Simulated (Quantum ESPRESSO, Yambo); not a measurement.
In doubt: a PseudoDojo file used here is known to give poor structures and forces, which bears on pressures, cells, forces and phonons.

Related calculations, starting from CuCl (Nantokite).

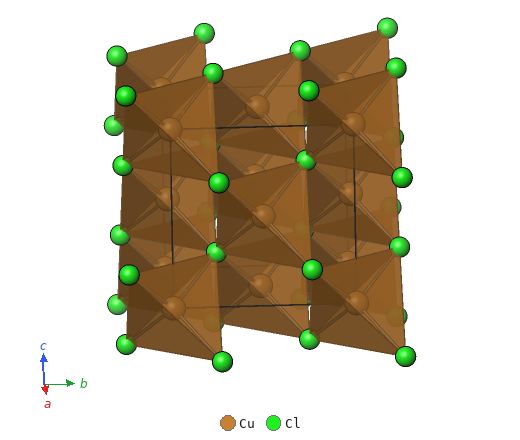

The structure (copper orange, chlorine green). Some periodic images of atoms are drawn too.

The database entry behind the starting cell differs from later determinations by our own check (0.1 to 0.3 % short, probably kX units), so it need not match the best structure at ambient conditions.

The structure is cubic, space group F-43m (No. 216). The conventional cell has a = 5.406 Å, b = 5.406 Å, c = 5.406 Å, α = 90.00°, β = 90.00°, γ = 90.00°. Nearest to Cu lie 4 Cl at 2.34 Å. Nearest to Cl lie 4 Cu at 2.34 Å. Farther neighbours and most contacts between anions are not listed.

```xyz
2
Lattice="0.0000 2.7028 2.7028 2.7028 0.0000 2.7028 2.7028 2.7028 0.0000" Properties=species:S:1:pos:R:3 pbc="T T T"
Cu    0.0000    0.0000    0.0000
Cl    1.3514    1.3514    1.3514
```

The cell and positions come from the Crystallography Open Database and are kept as given unless a step says otherwise.

G0W0 on PBE (4×4×4 mesh, Godby-Needs plasmon pole) with the bands raised and the other setting held. Program: Yambo 5.3.0.

```
                             run  1000 / bands  G0W0 gap (eV)
478 bands, screening to 210.9 eV         2.092          1.178
229 bands, screening to 210.9 eV         4.367          1.137
130 bands, screening to 210.9 eV         7.692          1.128
 71 bands, screening to 210.9 eV         14.08          1.161
 40 bands, screening to 210.9 eV            25          1.303
```

Question: Fit the values against 1000 / bands by a straight line and predict the withheld run, 346 bands, screening to 210.9 eV (1000 / bands = 2.89). How good is the prediction?

Least squares: the means are x = 10.65 and y = 1.181 eV; Σ(x − x̄)(y − ȳ) = 2.138 and Σ(x − x̄)² = 339.2, so the slope is 0.006305.

G0W0: 1.114 +0.00630 x eV, with an r.m.s. residual of 0.036 eV. It predicts 1.132 eV; the run gave 1.158 eV, a miss of +0.026 eV, 15 % of the range of the series. The form holds roughly.

With all rows in place the slope between neighbours lies between -0.02502 and +0.01302, so the series is no line and its intercept is not to be trusted.

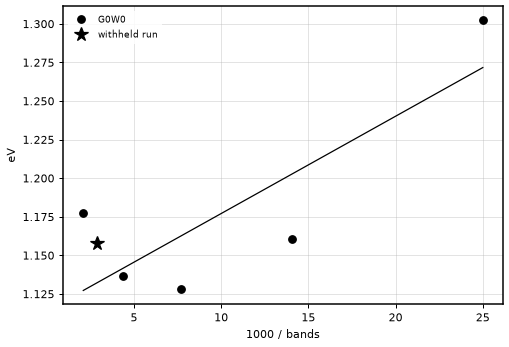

The fit and the withheld run.

Bands and cutoff are coupled, so one setting never gives the basis limit.

Limits: not at the basis limit; d shell near the gap, gap tends to lie low; coarse k mesh.

Measured cost of this study's runs, whether or not they are used above (PBE, CuCl, 2 atoms, cutoff 84 Ry), all on 4 MPI ranks of Arm Neoverse V1, shared host:

| program | run | k-mesh | bands | wall time |
| --- | --- | --- | --- | --- |
| Quantum ESPRESSO's pw.x | SCF | 6×6×6 | – | 7.3 s |
| Quantum ESPRESSO's pw.x | states at fixed density | 4×4×4 | 478 | 67 s |

Each time is that of one step. Some steps read the files of earlier runs, which need not all be listed here.

[Paths, hosts, dates, memory and timing lines, banners, echoed tables and standing remarks are left out of the program output.]

[Logs are printed without paths, hosts, clocks, repeated set-up lines and the standing remarks that a program may print on its own settings, such as how far it seeks lower states.]

[Runs of the session that timed out or met a known fault of the program may be left out.]

[Hosts, paths, dates, database ids (printed as entryN), source tags and the programs' standing remarks are cut or masked in the printed files.]

[This study's Quantum ESPRESSO runs used version 7.5.]
